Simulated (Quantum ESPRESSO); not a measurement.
# Bands by layer and vacuum level of monolayer T-SnSe2, strain +1 %, part 4 of 4

Aim: the bands that angle-resolved photoemission would see on monolayer T-SnSe2, strain +1 %, and the vacuum level. Spin–orbit coupling is left out of the bands unless a step names it.

Quantum ESPRESSO 7.5; DFT, PBEsol, plane waves, ultrasoft GBRV pseudopotentials, scalar-relativistic.

So far, gap on the k-mesh (eV): step 3 (relaxing the atoms) 0.803; step 4 (self-consistent run) 0.805.

### Step 6. Bands by layer

The bands are solved at chosen points on the fixed potential, and their plane-wave coefficients give each state's share by layer.

bands.in reads:

```
&control
  calculation = 'bands'
  prefix = 'pes'
  outdir = './tmp'
  pseudo_dir = './pp'
  verbosity = 'high'
/
&system
  ibrav = 0
  nat = 3
  ntyp = 2
  ecutwfc = 40.0
  ecutrho = 200.0
  occupations = 'smearing'
  nbnd = 21
  smearing = 'fd'
  degauss = 0.00147
/
&electrons
  conv_thr = 1.8e-08
  mixing_beta = 0.3
  electron_maxstep = 120
  mixing_mode = 'local-TF'
  diago_full_acc = .true.
/
ATOMIC_SPECIES
Se 78.9710 se_pbesol_v1.uspp.F.UPF
Sn 118.7100 sn_pbesol_v1.4.uspp.F.UPF
CELL_PARAMETERS angstrom
 3.849110130 0.000000000 0.000000000
 -1.924555060 3.333425600 0.000000000
 0.000000000 0.000000000 18.055729110
ATOMIC_POSITIONS crystal
Se 0.333333330 0.666666670 0.586721700
Sn 0.000000000 0.000000000 0.500000000
Se 0.666666670 0.333333330 0.413278300
K_POINTS crystal
48
 0.33333333 0.33333333 0.00000000 1
 0.31666667 0.31666667 0.00000000 1
 0.30000000 0.30000000 0.00000000 1
 0.28333333 0.28333333 0.00000000 1
 0.26666667 0.26666667 0.00000000 1
 0.25000000 0.25000000 0.00000000 1
 ! [... 40 more points ...]
 0.36666667 0.26666667 0.00000000 1
 0.35000000 0.30000000 0.00000000 1
```

Launch:

```console
> OMP_NUM_THREADS=1 mpirun -n 4 pw.x -nk 4 -in bands.in > bands.out
```

Log:

```text
[banner, memory and clock lines left out]
Program PWSCF v.7.5 starts

          URL

     Atomic positions and unit cell read from directory:
     ./tmp/pes.save/

     Message from routine setup:
     using ibrav=0 with symmetry is DISCOURAGED, use correct ibrav instead

     G-vector sticks info

     bravais-lattice index     =            0
     lattice parameter (alat)  =       7.2738  a.u.
     unit-cell volume          =    1563.3735 (a.u.)^3
     number of atoms/cell      =            3
     number of atomic types    =            2
     number of electrons       =        26.00
     number of Kohn-Sham states=           21
     kinetic-energy cutoff     =      40.0000  Ry
     charge density cutoff     =     200.0000  Ry
     Exchange-correlation= SLA  PW   PSX  PSC
                           (   1   4  10   8   0   0   0)

     celldm(1)=   7.273764  celldm(2)=   0.000000  celldm(3)=   0.000000
     celldm(4)=   0.000000  celldm(5)=   0.000000  celldm(6)=   0.000000

     crystal axes: (cart. coord. in units of alat)
               a(1) = (   1.000000   0.000000   0.000000 )
               a(2) = (  -0.500000   0.866025   0.000000 )
               a(3) = (   0.000000   0.000000   4.690884 )

     reciprocal axes: (cart. coord. in units 2 pi/alat)
               b(1) = (  1.000000  0.577351 -0.000000 )
               b(2) = (  0.000000  1.154701  0.000000 )
               b(3) = (  0.000000 -0.000000  0.213179 )

     PseudoPot. # 1 for Se read from file:
     ./pp/se_pbesol_v1.uspp.F.UPF
     Pseudo is Ultrasoft + core correction, Zval =  6.0
     Generated by new atomic code, or converted to UPF format
     Using radial grid of  877 points,  6 beta functions with:
                l(1) =   0
                l(2) =   0
                l(3) =   1
                l(4) =   1
                l(5) =   2
                l(6) =   2
     Q(r) pseudized with  8 coefficients,  rinner =    1.300   1.300   1.300
                                                       1.300   1.300

     PseudoPot. # 2 for Sn read from file:
     ./pp/sn_pbesol_v1.4.uspp.F.UPF
     Pseudo is Ultrasoft + core correction, Zval = 14.0
     Generated by new atomic code, or converted to UPF format
     Using radial grid of  891 points,  6 beta functions with:
                l(1) =   0
                l(2) =   0
                l(3) =   1
                l(4) =   1
                l(5) =   2
                l(6) =   2
     Q(r) pseudized with  8 coefficients,  rinner =    1.350   1.350   1.350
                                                       1.350   1.350

     atomic species   valence    mass     pseudopotential
     Se                6.00    78.97100     Se( 1.00)
     Sn               14.00   118.71000     Sn( 1.00)

     12 Sym. Ops., with inversion, found

                                    s                        frac. trans.

      isym =  1     identity

 cryst.   s( 1) = (     1          0          0      )
                  (     0          1          0      )
                  (     0          0          1      )

 cart.    s( 1) = (  1.0000000  0.0000000  0.0000000 )
                  (  0.0000000  1.0000000  0.0000000 )
                  (  0.0000000  0.0000000  1.0000000 )

      isym =  2     180 deg rotation - cart. axis [1,0,0]

 cryst.   s( 2) = (     1          0          0      )
                  (    -1         -1          0      )
                  (     0          0         -1      )

 cart.    s( 2) = (  1.0000000 -0.0000000  0.0000000 )
                  (  0.0000000 -1.0000000  0.0000000 )
                  (  0.0000000  0.0000000 -1.0000000 )

      isym =  3     120 deg rotation - cryst. axis [0,0,1]

 cryst.   s( 3) = (     0          1          0      )
                  (    -1         -1          0      )
                  (     0          0          1      )

 cart.    s( 3) = ( -0.5000000 -0.8660258  0.0000000 )
                  (  0.8660250 -0.5000000  0.0000000 )
                  (  0.0000000  0.0000000  1.0000000 )

      isym =  4     120 deg rotation - cryst. axis [0,0,-1]

 cryst.   s( 4) = (    -1         -1          0      )
                  (     1          0          0      )
                  (     0          0          1      )

 cart.    s( 4) = ( -0.5000000  0.8660258  0.0000000 )
                  ( -0.8660250 -0.5000000  0.0000000 )
                  (  0.0000000  0.0000000  1.0000000 )

      isym =  5     180 deg rotation - cryst. axis [0,1,0]

 cryst.   s( 5) = (    -1         -1          0      )
[...]
cart.    s( 5) = ( -0.5000000 -0.8660258  0.0000000 )
[...]
isym =  6     180 deg rotation - cryst. axis [1,1,0]

 cryst.   s( 6) = (     0          1          0      )
[...]
cart.    s( 6) = ( -0.5000000  0.8660258  0.0000000 )
[...]
isym =  7     inversion

 cryst.   s( 7) = (    -1          0          0      )
[...]
cart.    s( 7) = ( -1.0000000 -0.0000000  0.0000000 )
[...]
isym =  8     inv. 180 deg rotation - cart. axis [1,0,0]

 cryst.   s( 8) = (    -1          0          0      )
[...]
cart.    s( 8) = ( -1.0000000  0.0000000  0.0000000 )
[...]
isym =  9     inv. 120 deg rotation - cryst. axis [0,0,1]

 cryst.   s( 9) = (     0         -1          0      )
[...]
cart.    s( 9) = (  0.5000000  0.8660258  0.0000000 )
[...]
isym = 10     inv. 120 deg rotation - cryst. axis [0,0,-1]

 cryst.   s(10) = (     1          1          0      )
[...]
cart.    s(10) = (  0.5000000 -0.8660258  0.0000000 )
[...]
isym = 11     inv. 180 deg rotation - cryst. axis [0,1,0]

 cryst.   s(11) = (     1          1          0      )
                  (     0         -1          0      )
                  (     0          0          1      )

 cart.    s(11) = (  0.5000000  0.8660258  0.0000000 )
                  (  0.8660250 -0.5000000  0.0000000 )
                  (  0.0000000  0.0000000  1.0000000 )

      isym = 12     inv. 180 deg rotation - cryst. axis [1,1,0]

 cryst.   s(12) = (     0         -1          0      )
                  (    -1          0          0      )
                  (     0          0          1      )

 cart.    s(12) = (  0.5000000 -0.8660258  0.0000000 )
                  ( -0.8660250 -0.5000000  0.0000000 )
                  (  0.0000000  0.0000000  1.0000000 )

   Cartesian axes

     site n.     atom                  positions (alat units)
         1        Se     tau(   1) = (  -0.0000000   0.5773500   2.7522434  )
[...]
k(   10) = (   0.1833333   0.3175428   0.0000000), wk =   0.0416667
        k(   11) = (   0.1666667   0.2886753   0.0000000), wk =   0.0416667
        k(   12) = (   0.1500000   0.2598077   0.0000000), wk =   0.0416667
        k(   13) = (   0.1333333   0.2309402   0.0000000), wk =   0.0416667
        k(   14) = (   0.1166667   0.2020727   0.0000000), wk =   0.0416667
        k(   15) = (   0.1000000   0.1732052   0.0000000), wk =   0.0416667
        k(   16) = (   0.0833333   0.1443376   0.0000000), wk =   0.0416667
[...]
cryst. coord.
[...]
k(   41) = (   0.4666667   0.0666667   0.0000000), wk =   0.0416667
        k(   42) = (   0.4500000   0.1000000   0.0000000), wk =   0.0416667
        k(   43) = (   0.4333333   0.1333333   0.0000000), wk =   0.0416667
        k(   44) = (   0.4166667   0.1666667   0.0000000), wk =   0.0416667
        k(   45) = (   0.4000000   0.2000000   0.0000000), wk =   0.0416667
        k(   46) = (   0.3833333   0.2333333   0.0000000), wk =   0.0416667
        k(   47) = (   0.3666667   0.2666667   0.0000000), wk =   0.0416667
        k(   48) = (   0.3500000   0.3000000   0.0000000), wk =   0.0416667

     Dense  grid:    74733 G-vectors     FFT dimensions: (  36,  36, 160)

     Smooth grid:    53531 G-vectors     FFT dimensions: (  30,  30, 144)

     Dynamical RAM for                 wfc:       2.14 MB

     Dynamical RAM for     wfc (w. buffer):       2.14 MB

     Dynamical RAM for           str. fact:       2.28 MB

     Dynamical RAM for           local pot:       0.00 MB

     Dynamical RAM for          nlocal pot:       5.50 MB

     Dynamical RAM for                qrad:       2.27 MB

     Dynamical RAM for          rho,v,vnew:       8.17 MB

     Dynamical RAM for           G-vectors:       4.68 MB

     Dynamical RAM for          h,s,v(r/c):       0.08 MB

     Dynamical RAM for          <psi|beta>:       0.02 MB

     Dynamical RAM for                 psi:       4.28 MB

     Dynamical RAM for                hpsi:       4.28 MB

     Dynamical RAM for                spsi:       4.28 MB

     Dynamical RAM for      wfcinit/wfcrot:       4.29 MB

     Dynamical RAM for           addusdens:      54.45 MB

     The potential is recalculated from file :
     ./tmp/pes.save/charge-density

     negative rho (up, down):  3.531E-04 0.000E+00
     Starting wfcs are   17 randomized atomic wfcs +    4 random wfcs

     Band Structure Calculation
     Davidson diagonalization with overlap

     Computing kpt #:     1  of    12 on this pool

     Computing kpt #:     2  of    12 on this pool

     Computing kpt #:     3  of    12 on this pool

     Computing kpt #:     4  of    12 on this pool

     Computing kpt #:     5  of    12 on this pool

     Computing kpt #:     6  of    12 on this pool

     Computing kpt #:     7  of    12 on this pool

     Computing kpt #:     8  of    12 on this pool

     Computing kpt #:     9  of    12 on this pool

     Computing kpt #:    10  of    12 on this pool

     Computing kpt #:    11  of    12 on this pool

     Computing kpt #:    12  of    12 on this pool

     ethr =  6.92E-11,  avg # of iterations = 71.4

     End of band structure calculation

          k = 0.3333 0.5774 0.0000 (  6675 PWs)   bands (ev):

   -22.9802 -22.9802 -22.9166 -22.9166 -22.8999 -13.5535 -13.5535  -9.1050
    -5.5860  -5.5860  -5.1850  -2.7040  -2.7040  -0.0175   3.4541   3.4541
     4.7227   6.0822   6.7065   6.7065   6.8436

          k = 0.3167 0.5485 0.0000 (  6675 PWs)   bands (ev):

   -22.9846 -22.9758 -22.9191 -22.9144 -22.8997 -13.6103 -13.5095  -9.0952
    -5.6309  -5.5726  -5.1148  -2.7804  -2.6296  -0.0165   3.3593   3.5387
     4.6940   5.9950   6.5123   6.7899   6.8730

          k = 0.3000 0.5196 0.0000 (  6659 PWs)   bands (ev):

   -22.9883 -22.9716 -22.9213 -22.9132 -22.8990 -13.6863 -13.4742  -9.0624
    -5.7127  -5.5269  -4.9631  -2.8642  -2.5522  -0.0092   3.2473   3.6228
     4.6222   5.8474   6.2511   6.6969   6.9014

          k = 0.2833 0.4907 0.0000 (  6669 PWs)   bands (ev):

   -22.9913 -22.9678 -22.9234 -22.9129 -22.8981 -13.7807 -13.4499  -9.0034
    -5.7771  -5.4558  -4.7804  -2.9477  -2.4780   0.0074   3.1327   3.6954
     4.5211   5.7050   5.9696   6.5007   6.8850

          k = 0.2667 0.4619 0.0000 (  6663 PWs)   bands (ev):

   -22.9935 -22.9644 -22.9251 -22.9132 -22.8973 -13.8917 -13.4384  -8.9174
    -5.8062  -5.3666  -4.5825  -3.0216  -2.4125   0.0328   3.0286   3.7451
     4.3994   5.5862   5.6915   6.2767   6.7685

          k = 0.2500 0.4330 0.0000 (  6659 PWs)   bands (ev):

   -22.9948 -22.9614 -22.9265 -22.9139 -22.8968 -14.0162 -13.4406  -8.8059
    -5.7933  -5.2666  -4.3762  -3.0759  -2.3603   0.0652   2.9439   3.7608
     4.2645   5.4313   5.4979   6.0557   6.5577

          k = 0.2333 0.4041 0.0000 (  6681 PWs)   bands (ev):

   -22.9952 -22.9588 -22.9276 -22.9149 -22.8971 -14.1504 -13.4568  -8.6725
    -5.7358  -5.1624  -4.1658  -3.1013  -2.3248   0.1019   2.8825   3.7335
     4.1235   5.1986   5.4395   5.8511   6.3095

          k = 0.2167 0.3753 0.0000 (  6681 PWs)   bands (ev):

   -22.9947 -22.9567 -22.9282 -22.9159 -22.8980 -14.2904 -13.4860  -8.5225
    -5.6331  -5.0583  -3.9553  -3.0907  -2.3077   0.1412   2.8420   3.6597
     3.9844   4.9999   5.3904   5.6851   6.0579

          k = 0.2000 0.3464 0.0000 (  6681 PWs)   bands (ev):

[...]
3.8566   4.8385   5.2856   5.6205   5.8183

          k = 0.1833 0.3175 0.0000 (  6693 PWs)   bands (ev):

[...]
3.7513   4.7130   5.1139   5.6007   5.6651

          k = 0.1667 0.2887 0.0000 (  6671 PWs)   bands (ev):

[...]
3.6765   4.6138   4.9226   5.4169   5.7633

          k = 0.1500 0.2598 0.0000 (  6673 PWs)   bands (ev):

[...]
3.6272   4.5207   4.7313   5.2863   5.7828

          k = 0.1333 0.2309 0.0000 (  6681 PWs)   bands (ev):

[...]
3.5796   4.4109   4.5472   5.2320   5.6224

          k = 0.1167 0.2021 0.0000 (  6681 PWs)   bands (ev):

[...]
3.4982   4.2854   4.3744   5.2617   5.4516

          k = 0.1000 0.1732 0.0000 (  6691 PWs)   bands (ev):

[...]
3.3573   4.1715   4.2156   5.2874   5.3621

          k = 0.0833 0.1443 0.0000 (  6711 PWs)   bands (ev):

[...]
3.1682   4.0727   4.0860   5.1354   5.5137

[...]
k = 0.4667 0.3464 0.0000 (  6684 PWs)   bands (ev):

[...]
3.7415   3.8579   6.7434   6.7965   7.0749

          k = 0.4500 0.3753 0.0000 (  6692 PWs)   bands (ev):

[...]
3.6921   3.9709   6.7842   6.8340   7.1825

          k = 0.4333 0.4041 0.0000 (  6684 PWs)   bands (ev):

[...]
3.7594   4.1547   6.8363   6.8725   7.2733

          k = 0.4167 0.4330 0.0000 (  6700 PWs)   bands (ev):

[...]
3.8783   4.4056   6.8921   6.9014   7.1755

          k = 0.4000 0.4619 0.0000 (  6682 PWs)   bands (ev):

   -22.9991 -22.9607 -22.9292 -22.9061 -22.8983 -13.7631 -13.4821  -9.0287
    -5.9878  -5.2321  -4.5973  -2.8189  -2.5409  -0.1808   3.3301   3.4261
     4.0818   4.7250   6.9026   6.9343   7.0252

          k = 0.3833 0.4907 0.0000 (  6662 PWs)   bands (ev):

   -22.9944 -22.9655 -22.9260 -22.9086 -22.8988 -13.7110 -13.4823  -9.0533
    -5.8770  -5.3843  -4.7747  -2.8354  -2.5595  -0.0856   3.3074   3.5181
     4.3356   5.1069   6.8507   6.8550   6.9803

          k = 0.3667 0.5196 0.0000 (  6662 PWs)   bands (ev):

   -22.9897 -22.9705 -22.9227 -22.9113 -22.8993 -13.6570 -13.4921  -9.0778
    -5.7577  -5.4947  -4.9563  -2.8154  -2.5921  -0.0371   3.3270   3.5422
     4.5542   5.5283   6.7570   6.7598   6.9657

          k = 0.3500 0.5485 0.0000 (  6666 PWs)   bands (ev):

   -22.9849 -22.9755 -22.9194 -22.9140 -22.8998 -13.6036 -13.5148  -9.0971
    -5.6446  -5.5614  -5.1130  -2.7686  -2.6403  -0.0200   3.3797   3.5181
     4.6845   5.9180   6.6611   6.7427   6.9045

     XML data file, pseudopotentials, collected wavefunctions

                                        0.00s GPU  (     869 calls)
```

Wall time 44 s (4 MPI ranks of Arm Neoverse V2, shared host); 2.9 min of CPU time.

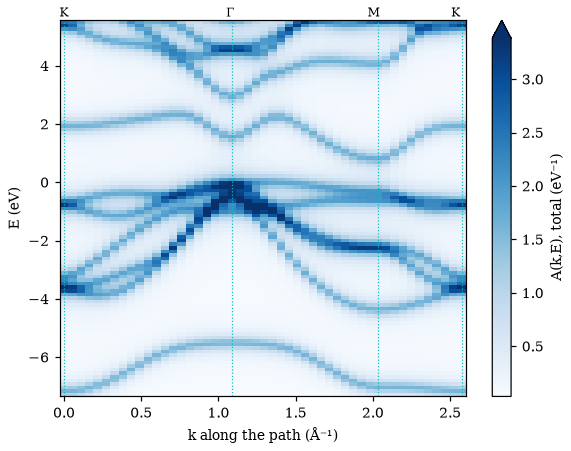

A(k,E), total over k along the path and E. Zero: valence-band maximum.

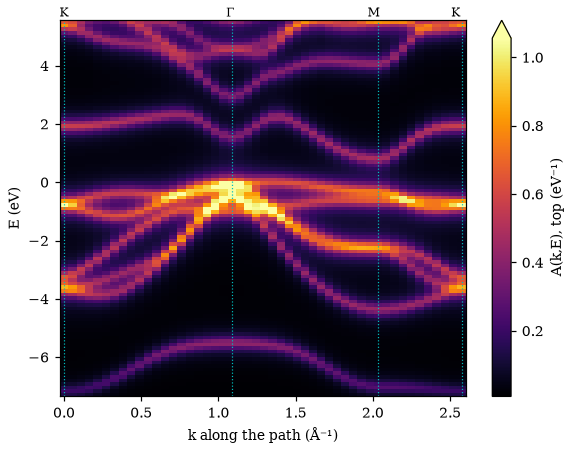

A(k,E), top over k along the path and E. Zero: valence-band maximum.

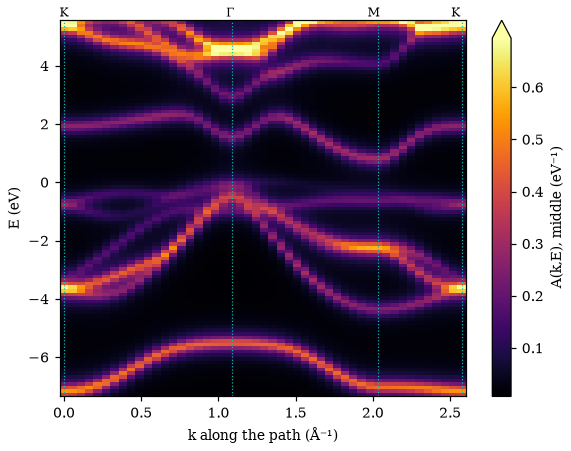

A(k,E), middle over k along the path and E. Zero: valence-band maximum.

Peaks of A(k,E) at the labelled points: for each region the eleven nearest the zero at most, each over 6 % of that point's highest, and the highest may be left out; weight and spread sum the levels within three half widths or 0.3 eV, so near peaks share levels. Peaks of the spectral function, the first 40 of 58 rows:

| point | weight on | E (eV) | A (1/eV) | weight near the peak | rms spread of levels (eV) |
| --- | --- | --- | --- | --- | --- |
| K | total | -7.17 | 1.608 | 1 | 0 |
| K | total | -3.63 | 3.528 | 3 | 0.189 |
| K | total | -3.29 | 2.306 | 3 | 0.189 |
| K | total | -0.77 | 3.215 | 2 | 0 |
| K | total | 1.93 | 1.626 | 1 | 0 |
| K | total | 5.39 | 3.19 | 2 | 0 |
| K | top | -7.17 | 0.198 | 0.121 | 0 |
| K | top | -3.63 | 0.897 | 0.811 | 0.196 |
| K | top | -3.27 | 0.678 | 0.811 | 0.196 |
| K | top | -0.77 | 1.067 | 0.665 | 0 |
| K | top | 1.93 | 0.565 | 0.349 | 0 |
| K | top | 5.39 | 0.815 | 0.51 | 0 |
| K | middle | -7.17 | 0.535 | 0.335 | 0 |
| K | middle | -3.65 | 0.712 | 0.472 | 0.102 |
| K | middle | -0.77 | 0.298 | 0.184 | 0 |
| K | middle | 1.93 | 0.263 | 0.162 | 0 |
| K | middle | 5.39 | 0.892 | 0.56 | 0 |
| Γ | total | -5.51 | 1.605 | 1 | 0 |
| Γ | total | -0.95 | 2.273 | 3 | 0.226 |
| Γ | total | -0.49 | 4.086 | 5 | 0.327 |
| Γ | total | -0.11 | 3.948 | 4 | 0.202 |
| Γ | total | 1.55 | 1.73 | 1 | 0 |
| Γ | total | 2.95 | 1.717 | 1 | 0 |
| Γ | total | 4.55 | 3.316 | 2 | 0 |
| Γ | top | -5.51 | 0.426 | 0.265 | 0 |
| Γ | top | -0.95 | 0.695 | 0.899 | 0.227 |
| Γ | top | -0.49 | 1.237 | 1.573 | 0.329 |
| Γ | top | -0.11 | 1.296 | 1.266 | 0.202 |
| Γ | top | 1.55 | 0.388 | 0.219 | 0 |
| Γ | top | 2.95 | 0.374 | 0.217 | 0 |
| Γ | top | 4.55 | 0.568 | 0.335 | 0 |
| Γ | middle | -5.51 | 0.456 | 0.286 | 0 |
| Γ | middle | -0.95 | 0.201 | 0.294 | 0.217 |
| Γ | middle | -0.49 | 0.397 | 0.413 | 0.306 |
| Γ | middle | -0.13 | 0.273 | 0.329 | 0.194 |
| Γ | middle | 1.55 | 0.256 | 0.151 | 0 |
| Γ | middle | 2.95 | 0.215 | 0.12 | 0 |
| Γ | middle | 4.55 | 1.09 | 0.68 | 0 |
| M | total | -7.03 | 1.609 | 1 | 0 |
| M | total | -4.37 | 1.642 | 1 | 0 |

States with weight above 0.08 nearest the zero at K of the zone, within the window kept, -7.2 to 5.5 eV (levels that the program groups as degenerate share a row):

| E (eV) | weight, total | weight, top | weight, middle |
| --- | --- | --- | --- |
| -7.16 | 1.00 | 0.12 | 0.34 |
| -3.64 | 2.00 | 0.49 | 0.44 |
| -3.24 | 1.00 | 0.32 | 0.03 |
| -0.76 | 2.00 | 0.67 | 0.18 |
| 1.93 | 1.00 | 0.35 | 0.16 |
| 5.40 | 2.00 | 0.51 | 0.56 |

States with weight above 0.08 nearest the zero at Γ of the zone, within the window kept, -7.2 to 5.5 eV (levels that the program groups as degenerate share a row):

| E (eV) | weight, total | weight, top | weight, middle |
| --- | --- | --- | --- |
| -5.51 | 1.00 | 0.27 | 0.29 |
| -0.98 | 1.00 | 0.31 | 0.08 |
| -0.50 | 2.00 | 0.59 | 0.21 |
| -0.10 | 2.00 | 0.67 | 0.12 |
| 1.55 | 1.00 | 0.22 | 0.15 |
| 2.96 | 1.00 | 0.22 | 0.12 |
| 4.56 | 2.00 | 0.34 | 0.68 |

States with weight above 0.08 nearest the zero at M of the zone, within the window kept, -7.2 to 5.5 eV (levels that the program groups as degenerate share a row):

| E (eV) | weight, total | weight, top | weight, middle |
| --- | --- | --- | --- |
| -7.02 | 1.00 | 0.16 | 0.30 |
| -4.37 | 1.00 | 0.27 | 0.15 |
| -2.27 | 1.00 | 0.24 | 0.18 |
| -2.22 | 1.00 | 0.29 | 0.18 |
| -0.62 | 1.00 | 0.31 | 0.11 |
| -0.30 | 1.00 | 0.37 | 0.02 |
| 0.81 | 1.00 | 0.28 | 0.19 |
| 4.07 | 1.00 | 0.26 | 0.09 |

### Step 7. Summary of results

| Item | Value |
| --- | --- |
| ionisation potential | 6.11 eV |
| electron affinity (Kohn–Sham) | 5.31 eV |

In words: The valence top of monolayer T-SnSe2, strain +1 % lies 6.11 eV below the vacuum and the lowest empty level 5.31 eV. The gap on the path is indirect, from a point between Γ and M to M. The scalar-relativistic gap is 0.17 eV wider than in the crystal as given, the usual direction, since the bands that disperse along the stacking narrow in few sheets; relaxation of the sheet may add to it. The strain counts from the parent's lattice, not from this functional's own. Spin–orbit coupling is left out, which matters for the heavy atoms here. The affinity uses the Kohn–Sham gap, which is too small, so the true affinity is lower and the true ionisation potential usually higher.

[Logs are printed without paths, hosts, clocks, repeated set-up lines and the standing remarks that a program may print on its own settings, such as how far it seeks lower states.]

[Hosts, paths, dates, database ids (printed as entryN), source tags and the programs' standing remarks are cut or masked in the printed files.]

[Maps of the electrostatic potential energy from the unnamed code leave out the sawtooth potential of an applied field or a dipole correction, so their vacuum need not be flat; work functions include it.]
